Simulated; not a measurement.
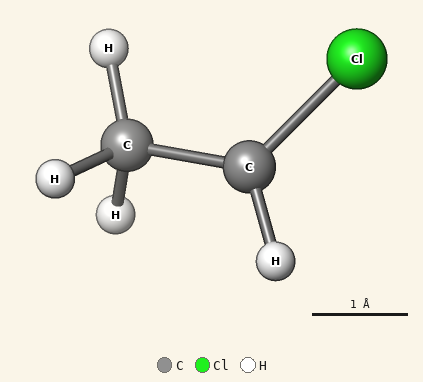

*The structure as given in the input (ball-and-stick view, seen at a tilt).*

## C$_{2}$H$_{4}$Cl (charge +1): single-point calculation

C$_{2}$H$_{4}$Cl, charge +1, computed with RKS PBE0-D4/def2-TZVPP.

The geometry is a minimum found at another level. The geometry comes from this level: PBE0-D4/def2-TZVP.

What the program printed:
```
Functional definition: PBE0
  name "PBE0"
  cite "Adamo & Barone, J. Chem. Phys. 110, 6158 (1999) doi:10.1063/1.478522"
  cite "Perdew, Burke & Ernzerhof, Phys. Rev. Lett. 77, 3865 (1996) doi:10.1103/PhysRevLett.77.3865"
  parent pbe
  parameter a = 0.25
  parameter kappa = 0.804
  parameter beta = 0.06672455060314922
  exchange = (1 - a)*pbe_x(kappa = kappa, mu = beta*pi^2/3) + a*exact_x
  correlation = pbe_c(beta = beta)
921 factors; their error is unknown
mean field evaluation 1: about -14636.4441 eV, gradient 6.9e1 eV
mean field evaluation 2: about -14628.9478 eV, gradient 8.4e1 eV
mean field evaluation 4: about -14646.9632 eV, gradient 6.8e0 eV
mean field evaluation 8: about -14647.0622 eV, gradient 9.1e-2 eV
mean field evaluation 16: about -14647.0880 eV, gradient 1.3e-5 eV
mean field -14647.08797403 eV, -538.2705548927 hartree, gradient 1.3e-5 eV, S^2 0.000000; 0 other end points of the search recorded, 0 dependent functions left out
reference -14647.08799773 eV, -538.2705557638 hartree; 16, 16 occupied and 144, 144 virtual orbitals, 921 factors
Total energy: -14647.15575896 eV, -538.2730459429 hartree
```

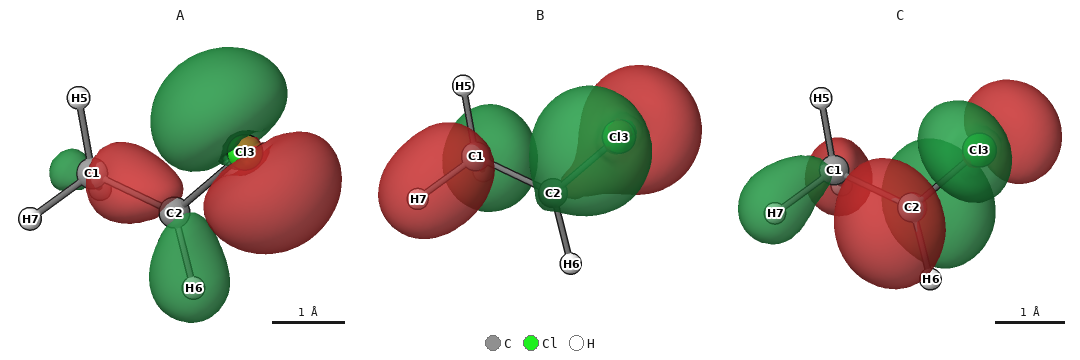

*Three frontier orbitals at ±0.15 Å⁻³ᐟ² (green and red are the two phases).*

B is the HOMO−1 (−16.98 eV). A is the HOMO (−15.85 eV). C is the LUMO (−9.88 eV). Its weight (Hirshfeld) is mainly on C2 (50 %), Cl3 (30 %) and C1 (10 %); π-antibonding (π*) across C2–Cl3. The HOMO–LUMO gap is 5.97 eV between the orbital energies.

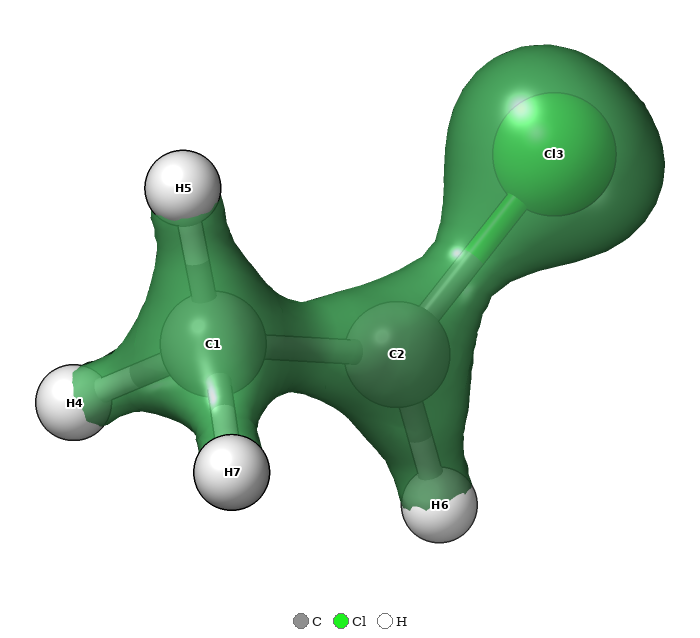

*Isosurface of the electron density at 1.5 e/Å³ (green), seen at a tilt.*

At this value the surface is in one piece. On the grid the lowest density along these lines, outside the cores, is 2 e/Å³ (C–C, 1.43 Å), 1.8 e/Å³ (C–Cl, 1.62 Å) and 2 e/Å³ (C–H, 1.09 Å).

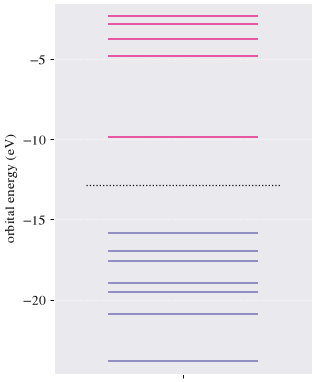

*Orbital energies near the frontier; the dotted line parts filled from empty levels, and levels within 0.02 eV of each other stand side by side.*

Highest filled −15.85 eV, lowest empty −9.88 eV, 5.97 eV apart.

This output came from the following input.

The input:
```yaml
crystal:
  periodic: [false, false, false]
  atoms:
    - {symbol: C, position_ang: [-0.641259, -0.155796, -0.066335]}
    - {symbol: C, position_ang: [0.752914, 0.139739, 0.072078]}
    - {symbol: Cl, position_ang: [1.355109, 1.619118, 0.312375]}
    - {symbol: H, position_ang: [-0.766018, -0.707813, -1.016619]}
    - {symbol: H, position_ang: [-1.308514, 0.699082, 0.000320]}
    - {symbol: H, position_ang: [1.494248, -0.660204, 0.017911]}
    - {symbol: H, position_ang: [-0.886479, -0.934116, 0.680271]}
basis:
  gaussian: {orbitals: def2-TZVPP}
total_charge: 1
hamiltonian: {xc: pbe0, dispersion: d4}
output: {orbitals: {seedname: orbitals}}
```

Launch command:
```bash
dft run in.yaml --threads 2 --pin off --events-out ev --progress --plain --max-ram 4352MiB
```

Summary:

- outcome: converged
- total energy: −14647.1558 eV
- mean-field energy: −14647.0880 eV
- dispersion energy: −0.0678 eV
- SCF solution under orbital rotations: stable
- HOMO: −15.85 eV
- LUMO: −9.88 eV
- hardware: 2 threads of Arm Neoverse V2, 23 GiB of memory available, shared host
- wall time: 1.4 s (CPU time 2.8 s)
- peak memory: 0.28 GiB
